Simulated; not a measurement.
# Sharvin conductance of Co (P6_3/mmc), part 4 of 5

Wanted: the ballistic conductance of Co (P6_3/mmc) along low-index directions, as a figure of merit for narrow wires.

unnamed code; plane-wave DFT, PBE, PAW files, collinear spin; ballistic transport by layer matching (Landauer), zero bias.

So far, lead conductance per cell (G₀): step 3 (current along the normal of (001)) 0.939.

### Step 6. Current along the normal of (102)

System of this step: Co. The structure is hexagonal, space group P6_3/mmc (No. 194). Conventional cell: a = 2.505 Å, b = 2.505 Å, c = 4.089 Å, α = 90.00°, β = 90.00°, γ = 120.00°. Nearest to Co lie 12 Co at 2.50 to 2.51 Å. built on the (1 0 2) plane.

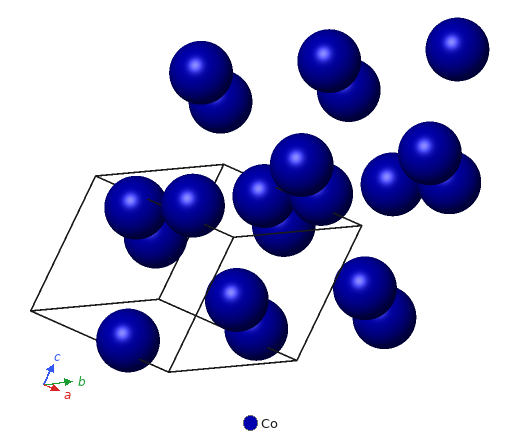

The cell of this step (cobalt blue). 1×2×2 cells are drawn. Some periodic images of atoms are drawn too.

input.yaml

```yaml
crystal:
  lattice:
    - [5.9626723849, 0.0, 0.0]
    - [0.0, 2.5054, 0.0]
    - [2.8045100268, 0.0, 2.9760877003]
  atoms:
    - { symbol: Co, position: [0.6666666667, 0.0, 0.0833333333], spin: 2.0 }
    - { symbol: Co, position: [0.8333333333, 0.5, 0.4166666667], spin: 2.0 }
    - { symbol: Co, position: [0.1666666667, 0.5, 0.5833333333], spin: 2.0 }
    - { symbol: Co, position: [0.3333333333, 0.0, 0.9166666667], spin: 2.0 }
magnetization:
  spin_polarized: true
hamiltonian:
  xc: pbe
scf:
  occupations: { method: fermi_dirac, width: 0.1 }
kpoints:
  mp_grid: { grid: [9, 16, 13] }
output:
  transmission:
    leads: [[0, 0]]
    kmesh: [20, 32]
    e_range: [-0.27, 0.27]
    de: 0.036
```

Command:

```bash
$ dft run input.yaml --threads 4 --pin off --max-ram 15360MiB --backend cpu --events-out ev --progress --plain --runs-dir out
```

Numbers of over 12 decimals in the logs are rounded to 6 here.

Output:

```text
Warning: crystal.symmetry: narrowed to the stabiliser of the k-point mesh — unitary ops 16 → 8; excluded 8 operations that carry a point of the 9×16×13 mesh (shift [0, 0, 0]) off the mesh (the run samples exactly the mesh kpoints.mp_grid names, as under crystal.symmetry.detect: false, and its converged state has the mesh's symmetry, not the crystal's; ε∞, the Born charges and the force constants of a linear response (`dielectric:` by the response, `phonons.method: dfpt`) are averaged over those of the crystal's operations that the state keeps within a tolerance, where `mesh_tensors`, `unaveraged_element` or `gamma_mean_max_change_ev_ang2` stands beside them; [rest of the remark cut]
[...]
Crystal: 4 atoms, lattice volume = 44.459 Å³
Basis set: ecut = 420 eV, 855 PW (Γ)
Bands: 46, of which v1, the nominal top of the filled ones, is band 34 counted from 1 (33 counted from 0)
Symmetry: 8 space group operations
k-points: 531 of 1872
[...]
Starting moments: Σ|m| = 8 μB on 4 of 4 sites
[...]
SCF iter   1: F=—  HF=-20503.441457 eV  |F-HF|=—  |Δ(HF+E_count)|=         —  Δρ=7.72e-2 (↑5.45e-2 ↓7.72e-2)  dr2=4.34e0  dr2_m=1.13e-1  M=6.965 μB ∫|m|=7.271 μB  β_m=0.30  ethr=3.10e-3  ⟨swp⟩=5.6  Hψ=156520  notcnv=0  defer=964
[...]
SCF iter  10: F=-20504.649885 eV  HF=-20504.649885 eV  |F-HF|=5.58e-9  |Δ(HF+E_count)|=   9.58e-9  Δρ=3.64e-6 (↑3.64e-6 ↓2.67e-6)  dr2=9.29e-9  dr2_m=1.45e-10  M=6.504 μB ∫|m|=7.180 μB  ethr=1.47e-10  ⟨swp⟩=5.7  Hψ=161206  notcnv=0
SCF 1 converged in 10 iterations: F = -20504.649885 eV  dr2 = 9.29e-9
[...]
transmission: 152 of 1496 steps passed
transmission: 300 of 1496 steps passed
[...]
transmission: 1496 of 1496 steps passed
SCF converged after 10 iterations
Magnetization: 6.5039 μB (37.2519 up, 30.7481 down)
Absolute magnetization: 7.1820 μB (∫|ρ↑−ρ↓|, with the PAW one-centre terms)
[...]
Per-site moments (μB) at R_I (Å): [(1.703235, 1.033141), (1.703235, 1.033141), (1.703235, 1.033141), (1.703235, 1.033141)]
Free energy (F): -20504.649885 eV
[...]
Internal energy: -20504.522910 eV  (E = F + TS)
E sigma→0 (E₀):  -20504.586398 eV
Entropy (-TS):   -0.126974 eV (-31.744 meV/atom)
Fermi energy:    18.173109 eV
[...]
--- Band table (eV; the first three rows and the last of 1062) ---
  k-point 0 ↑: bands = [... 30 lower, 16.2523, 16.2528, 17.2903, 17.2908, 17.4561, 17.4927, 17.5941, 17.8970, ... 8 higher]
  k-point 1 ↑: bands = [... 30 lower, 16.2678, 16.2745, 16.9248, 17.2933, 17.4090, 17.4711, 17.5663, 18.0691, ... 8 higher]
  k-point 2 ↑: bands = [... 30 lower, 16.3423, 16.4419, 16.4427, 17.2803, 17.2947, 17.3741, 17.5173, 18.1999, ... 8 higher]
  k-point 530 ↓: bands = [... 30 lower, 19.3507, 19.3507, 19.4368, 19.4368, 19.5166, 19.5166, 20.5707, 20.5707, ... 8 higher]
--- Transmission ---
  basis      : 127 plane waves across, 4 finite elements along
  points     : 187, standing for a mesh of 20 x 32
[...]
crystal 0  : Co4, at the sites [0, 0], period 2.9761 Å: whole cells are its period
[...]
filled         : 5.2 meV over the level at which it is neutral
    channels       : 1.796875e0 up, 3.198438e0 down
[...]
slowest decay  : 0.0570 /Å at (0.2000, 0.4375)
```

The job ended after 8.4 min (4 threads of Intel Xeon 6975P-C (Granite Rapids), shared host; peak memory 1.7 GiB).

Numbers from this step:

```yaml
free_energy: -20504.6499 eV
energy_at_zero_smearing: -20504.5864 eV
magnetization: 6.504 μB
absolute_magnetization: 7.182 μB
site_moments: 1.703, 1.703, 1.703, 1.703 μB
cell_area: 14.94 Å²
ballistic_conductance_of_the_lead: 1.29e15 S/m²
estimated_errors_of_the_lead_s_conductance: 0, 1.3, 0.2 % (band edges, k-mesh, distance from neutral)
lead_conductance_per_cell: 2.496 G₀
```

Per spin. The open channels, zone mean by energy, zero at the Fermi level:

```csv
energy (eV),lead up,lead down
-0.270,1.65,2.87
-0.234,1.68,2.91
-0.198,1.67,2.99
-0.162,1.68,3.04
-0.126,1.7,3.10
-0.090,1.73,3.13
-0.054,1.75,3.17
-0.018,1.77,3.18
0.018,1.80,3.20
0.054,1.84,3.27
0.090,1.85,3.27
0.126,1.86,3.31
0.162,1.87,3.26
0.198,1.88,3.25
0.234,1.89,3.30
0.270,1.89,3.28
```

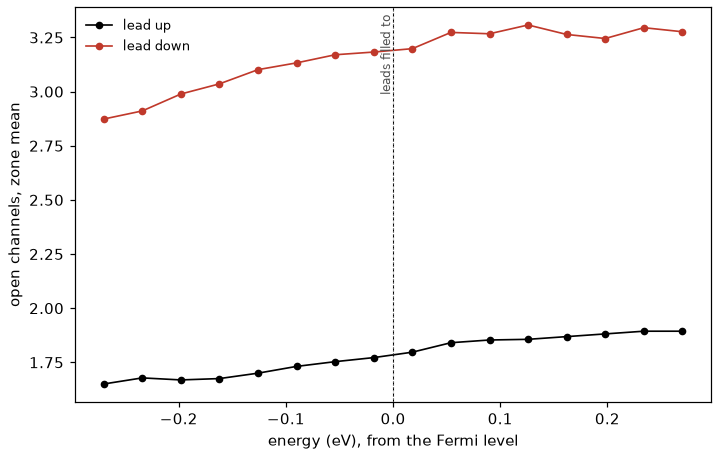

Open channels, zone mean against energy.

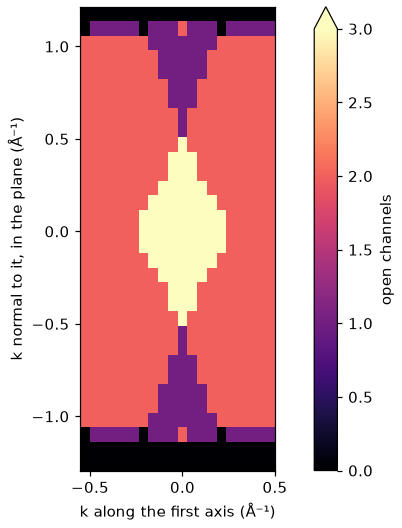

Open channels over k1 and k2. At -0.0180 eV from the Fermi level (the log's summary may quote the solved energy on the other side of it), spin up.

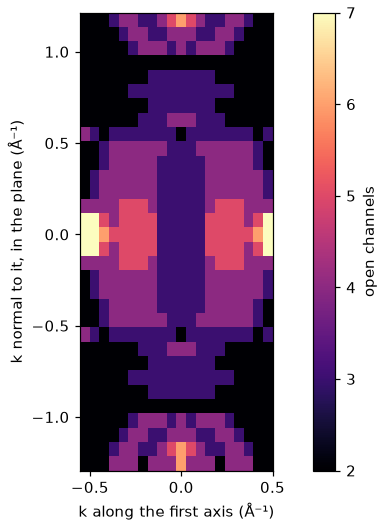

Open channels over k1 and k2. At -0.0180 eV from the Fermi level (the log's summary may quote the solved energy on the other side of it), spin down.

Spin up, k parallel (0, 0); listed up to 1.5 Å⁻¹. The Im kz of the slowest decaying states by energy, zero at the Fermi level:

```csv
energy (eV),decay 1 (Å⁻¹),decay 2 (Å⁻¹),decay 3 (Å⁻¹),decay 4 (Å⁻¹)
-0.270,0.383,0.679,0.707,0.723
-0.234,0.401,0.707,0.713,0.736
-0.198,0.417,0.719,0.735,0.748
-0.162,0.433,0.725,0.759,0.761
-0.126,0.447,0.731,0.771,0.786
-0.090,0.461,0.736,0.781,0.810
-0.054,0.474,0.741,0.792,0.832
-0.018,0.487,0.747,0.802,0.855
0.018,0.499,0.752,0.811,0.876
0.054,0.510,0.757,0.821,0.897
0.090,0.120,0.521,0.762,0.83
0.126,0.179,0.532,0.767,0.839
0.162,0.223,0.542,0.771,0.847
0.198,0.260,0.552,0.776,0.856
0.234,0.292,0.561,0.780,0.864
0.270,0.322,0.570,0.785,0.872
```

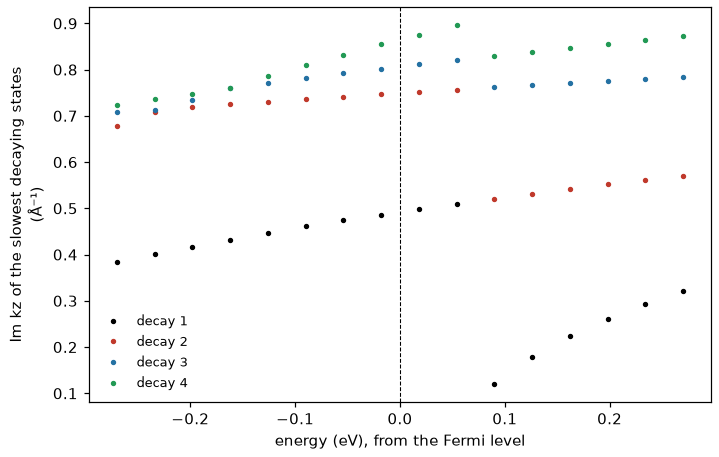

Im kz of the slowest decaying states against energy.

Spin down, k parallel (0, 0); listed up to 1.5 Å⁻¹. The Im kz of the slowest decaying states by energy, zero at the Fermi level:

```csv
energy (eV),decay 1 (Å⁻¹),decay 2 (Å⁻¹),decay 3 (Å⁻¹),decay 4 (Å⁻¹)
-0.270,0.0237,0.0766,0.138,0.347
-0.234,0.0909,0.129,0.157,0.338
-0.198,0.103,0.172,0.175,0.324
-0.162,0.116,0.186,0.207,0.274
-0.126,0.138,0.156,0.198,0.232
-0.090,0.116,0.208,0.251,0.429
-0.054,0.128,0.218,0.267,0.464
-0.018,0.135,0.227,0.279,0.482
0.018,0.140,0.234,0.289,0.482
0.054,0.145,0.241,0.297,0.482
0.090,0.150,0.247,0.303,0.481
0.126,0.153,0.252,0.307,0.481
0.162,0.156,0.256,0.309,0.481
0.198,0.159,0.258,0.310,0.482
0.234,0.162,0.260,0.309,0.483
0.270,0.163,0.261,0.306,0.484
```

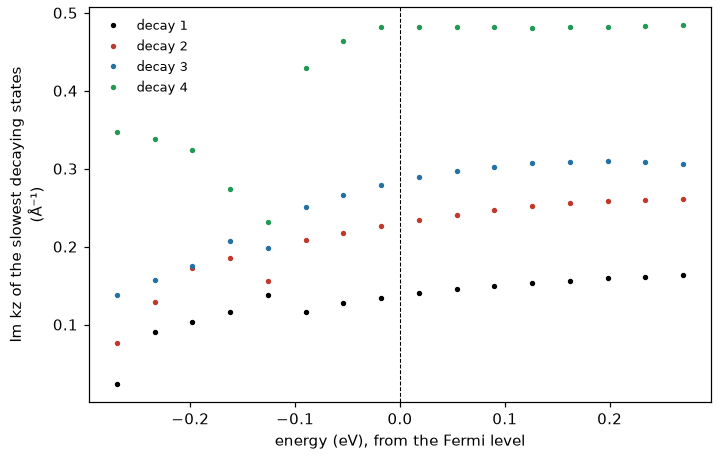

Im kz of the slowest decaying states, plotted against energy.

The ballistic conductance of the lead is 1.3e15 S/m², 20 % over the 1.1e15 S/m² of the last finished run.

### Step 7. Sums over the Fermi surface

This step: plane-wave DFT, PBE, PAW files, collinear spin; ballistic transport by layer matching (Landauer), zero bias; Drude sums at 300 K from the states by energy.

Numbers from this step:

* neutral level: -0.002565 eV from the run's Fermi level
* DOS at the Fermi level: 1.826 states/eV a cell
* DOS at the Fermi level per atom: 0.9130 states/eV an atom
* plasma energies: 6.127, 6.127, 6.720 eV
* r.m.s. Fermi speed: 432117 m/s
* resistivity × relaxation time, principal values: 1.08e-21, 1.30e-21, 1.30e-21 Ω m s
* resistivity × relaxation time: 1.22e-21 Ω m s
* DOS at Fermi up: 0.3099 states/eV a cell
* DOS at Fermi dn: 1.516 states/eV a cell

Conductivity over relaxation time, 300 K, Cartesian axes of the cell (S/(m s)):

```
767265999999999934464                -18905                   440
               -18905 767265999999999934464                     0
                  440                     0 922766000000000065536
```

Table of density of states, thermal kernel of 300 K by energy, zero at the neutral level; read off at these points:

```csv
energy (eV),"density of states, thermal kernel of 300 K (states/eV a cell)"
-1.50,2.95
-1.30,4.45
-1.15,4.65
-0.95,5.94
-0.80,7.09
-0.75,7.20
-0.60,5.04
-0.45,2.68
-0.25,1.91
-0.10,1.90
0.00,1.83
0.10,1.80
0.25,1.79
0.45,1.81
0.60,1.92
0.80,2.65
0.95,3.12
1.15,4.75
1.20,4.79
1.30,3.16
1.50,0.770
```

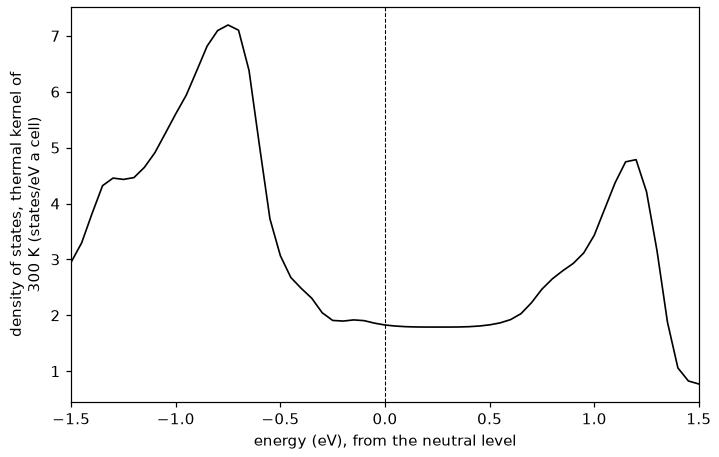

Density of states, thermal kernel of 300 K against energy.

Squared plasma energy against chemical potential, zero at the neutral level:

```csv
chemical potential (eV),xx = yy (eV²),zz (eV²)
-1.4,28.0,33.3
-1.2,34.3,34.7
-1.0,34.8,36.7
-0.8,32.8,31.6
-0.6,30.7,29.3
-0.4,30.2,35.3
-0.2,32.8,39.9
0.0,37.5,45.2
0.2,42.5,49.3
0.4,47.5,50.9
0.6,52.3,52.6
0.8,55.4,58.6
1.0,56.5,65.7
1.2,55.7,62.3
1.4,56.2,62.4
```

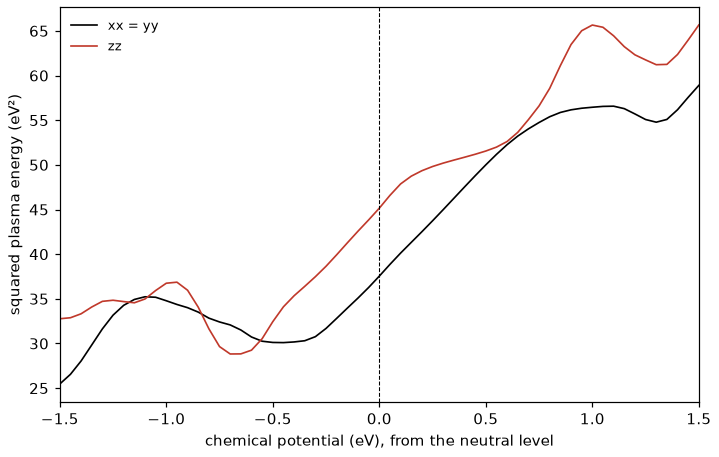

Squared plasma energy against chemical potential.

The last column is rho x lambda for a spherical Fermi surface alone. Sharvin, by row:

```csv
run,G per area (S/m²),0.75 / (G per area) (Ω m²)
hkl001,1.34e15,5.61e-16
hkl100,1.05e15,7.17e-16
hkl110,1.08e15,6.97e-16
hkl102,1.29e15,5.79e-16
```

### Step 8. Transmission mesh of span 20 Å

This step: plane-wave DFT, PBE, PAW files, collinear spin; ballistic transport by layer matching (Landauer), zero bias.

System of this step: Co. Symmetry: P6_3/mmc, No. 194, hexagonal system. Conventional cell: a = 2.505 Å, b = 2.505 Å, c = 4.089 Å, α = 90.00°, β = 90.00°, γ = 120.00°. Co has 12 Co at 2.50 to 2.51 Å nearest. built on the (0 0 1) plane.

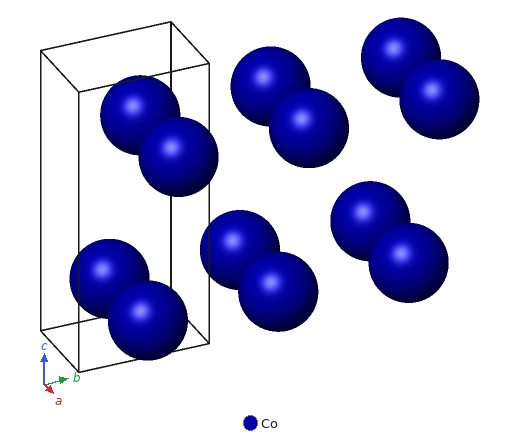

The cell of this step (cobalt blue). 2×3×1 cells are drawn.

input.yaml, the sections that differ from step 6:

```yaml
crystal:
  lattice:
    - [2.5054, 0.0, 0.0]
    - [-1.2527, 2.1697400466, 0.0]
    - [0.0, 0.0, 4.0893]
  atoms:
    - { symbol: Co, position: [0.6666666667, 0.3333333333, 0.25], spin: 2.0 }
    - { symbol: Co, position: [0.3333333333, 0.6666666667, 0.75], spin: 2.0 }
kpoints:
  mp_grid: { grid: [18, 18, 10] }
output:
  transmission:
    leads: [[0, 0]]
    kmesh: [10, 10]
    e_range: [-0.27, 0.27]
    de: 0.036
# magnetization, hamiltonian, scf: as in step 6
```

Output:

```text
[...]
Crystal: 2 atoms, lattice volume = 22.230 Å³
Basis set: ecut = 420 eV, 427 PW (Γ)
Bands: 23, of which v1, the nominal top of the filled ones, is band 17 counted from 1 (16 counted from 0)
Symmetry: 24 space group operations
[...]
k-points: 222 of 3240
[...]
Starting moments: Σ|m| = 4 μB on 2 of 2 sites
[...]
SCF iter   1: F=—  HF=-10251.715054 eV  |F-HF|=—  |Δ(HF+E_count)|=         —  Δρ=7.70e-2 (↑5.45e-2 ↓7.70e-2)  dr2=2.16e0  dr2_m=5.60e-2  M=3.481 μB ∫|m|=3.634 μB  β_m=0.30  ethr=3.10e-3  ⟨swp⟩=4.9  Hψ=37384  notcnv=0
[...]
SCF iter  10: F=-10252.325353 eV  HF=-10252.325353 eV  |F-HF|=1.82e-12  |Δ(HF+E_count)|=   6.35e-9  Δρ=8.26e-7 (↑3.77e-7 ↓8.26e-7)  dr2=1.00e-10  dr2_m=5.06e-11  M=3.242 μB ∫|m|=3.583 μB  ethr=9.55e-11  ⟨swp⟩=1.5  Hψ=27482  notcnv=0
SCF 1 converged in 10 iterations: F = -10252.325353 eV  dr2 = 1.00e-10
[...]
transmission: 18 of 168 steps passed
transmission: 36 of 168 steps passed
[...]
transmission: 168 of 168 steps passed
SCF converged after 10 iterations
Magnetization: 3.2423 μB (18.6212 up, 15.3788 down)
Absolute magnetization: 3.5838 μB (∫|ρ↑−ρ↓|, with the PAW one-centre terms)
[...]
Per-site moments (μB) at R_I (Å): [(1.698988, 1.033141), (1.698988, 1.033141)]
Free energy (F): -10252.325353 eV
[...]
Internal energy: -10252.262804 eV  (E = F + TS)
E sigma→0 (E₀):  -10252.294079 eV
Entropy (-TS):   -0.062548 eV (-31.274 meV/atom)
Fermi energy:    18.174505 eV
[...]
--- Band table (eV; the first three rows and the last of 444) ---
  k-point 0 ↑: bands = [... 13 lower, 15.8918, 15.8918, 16.2550, 16.2550, 17.2931, 17.2931, 17.8982, 24.1179, ... 2 higher]
  k-point 1 ↑: bands = [... 13 lower, 15.8663, 15.8663, 16.3141, 16.3141, 17.2876, 17.2876, 17.4993, 24.7145, ... 2 higher]
  k-point 2 ↑: bands = [... 13 lower, 15.7979, 15.7979, 16.4591, 16.4591, 16.6572, 17.2654, 17.2654, 26.1765, ... 2 higher]
  k-point 221 ↓: bands = [... 13 lower, 16.4512, 17.9987, 17.9987, 19.2411, 19.2411, 24.3440, 24.3440, 25.9962, ... 2 higher]
--- Transmission ---
  basis      : 55 plane waves across, 6 finite elements along
  points     : 14, standing for a mesh of 10 x 10
[...]
crystal 0  : Co2, at the sites [0, 0], period 4.0893 Å: whole cells are its period
[...]
filled         : 40.5 meV over the level at which it is neutral
    channels       : 6.000000e-1 up, 1.370000e0 down
[...]
slowest decay  : 0.1202 /Å at (0.0000, 0.0000)
```

Run time: 4.6 s. Hardware: 4 threads; peak memory 0.53 GiB.

The run finished with changed settings (output.transmission.kmesh = [10, 10]); it serves as a test.

### Step 9. Transmission mesh of span 40 Å

This rung of the mesh ladder takes 20×20 points.

Changes to input.yaml since step 8:

```diff
@@ -19,3 +19,3 @@
     leads: [[0, 0]]
-    kmesh: [10, 10]
+    kmesh: [20, 20]
     e_range: [-0.27, 0.27]
```

Output:

```text
[...]
Crystal: 2 atoms, lattice volume = 22.230 Å³
Basis set: ecut = 420 eV, 427 PW (Γ)
Bands: 23, of which v1, the nominal top of the filled ones, is band 17 counted from 1 (16 counted from 0)
Symmetry: 24 space group operations
[...]
k-points: 222 of 3240
[...]
Starting moments: Σ|m| = 4 μB on 2 of 2 sites
[...]
SCF iter   1: F=—  HF=-10251.715054 eV  |F-HF|=—  |Δ(HF+E_count)|=         —  Δρ=7.70e-2 (↑5.45e-2 ↓7.70e-2)  dr2=2.16e0  dr2_m=5.60e-2  M=3.481 μB ∫|m|=3.634 μB  β_m=0.30  ethr=3.10e-3  ⟨swp⟩=4.9  Hψ=37384  notcnv=0
[...]
SCF iter  10: F=-10252.325353 eV  HF=-10252.325353 eV  |F-HF|=1.82e-12  |Δ(HF+E_count)|=   6.35e-9  Δρ=8.26e-7 (↑3.77e-7 ↓8.26e-7)  dr2=1.00e-10  dr2_m=5.06e-11  M=3.242 μB ∫|m|=3.583 μB  ethr=9.55e-11  ⟨swp⟩=1.5  Hψ=27482  notcnv=0
SCF 1 converged in 10 iterations: F = -10252.325353 eV  dr2 = 1.00e-10
[...]
transmission: 54 of 528 steps passed
transmission: 108 of 528 steps passed
[...]
transmission: 528 of 528 steps passed
SCF converged after 10 iterations
Magnetization: 3.2423 μB (18.6212 up, 15.3788 down)
Absolute magnetization: 3.5838 μB (∫|ρ↑−ρ↓|, with the PAW one-centre terms)
[...]
Per-site moments (μB) at R_I (Å): [(1.698988, 1.033141), (1.698988, 1.033141)]
Free energy (F): -10252.325353 eV
[...]
Internal energy: -10252.262804 eV  (E = F + TS)
E sigma→0 (E₀):  -10252.294079 eV
Entropy (-TS):   -0.062548 eV (-31.274 meV/atom)
Fermi energy:    18.174505 eV
[...]
--- Band table (eV; the first three rows and the last of 444) ---
  k-point 0 ↑: bands = [... 13 lower, 15.8918, 15.8918, 16.2550, 16.2550, 17.2931, 17.2931, 17.8982, 24.1179, ... 2 higher]
  k-point 1 ↑: bands = [... 13 lower, 15.8663, 15.8663, 16.3141, 16.3141, 17.2876, 17.2876, 17.4993, 24.7145, ... 2 higher]
  k-point 2 ↑: bands = [... 13 lower, 15.7979, 15.7979, 16.4591, 16.4591, 16.6572, 17.2654, 17.2654, 26.1765, ... 2 higher]
  k-point 221 ↓: bands = [... 13 lower, 16.4512, 17.9987, 17.9987, 19.2411, 19.2411, 24.3440, 24.3440, 25.9962, ... 2 higher]
--- Transmission ---
  basis      : 55 plane waves across, 6 finite elements along
  points     : 44, standing for a mesh of 20 x 20
[...]
crystal 0  : Co2, at the sites [0, 0], period 4.0893 Å: whole cells are its period
[...]
filled         : 6.0 meV over the level at which it is neutral
    channels       : 5.400000e-1 up, 1.317500e0 down
[...]
slowest decay  : 0.0946 /Å at (0.1500, 0.1500)
```

Elapsed: 9.3 s, on 4 threads; peak memory 0.53 GiB; 32 s of CPU time.

The run finished with changed settings (output.transmission.kmesh = [20, 20]); it serves as a test.

(Continued in part 5 of 5.)

[Logs are printed without paths, hosts, clocks, repeated set-up lines and the standing remarks that a program may print on its own settings, such as how far it seeks lower states.]

[Hosts, paths, dates, database ids (printed as entryN), source tags and the programs' standing remarks are cut or masked in the printed files.]
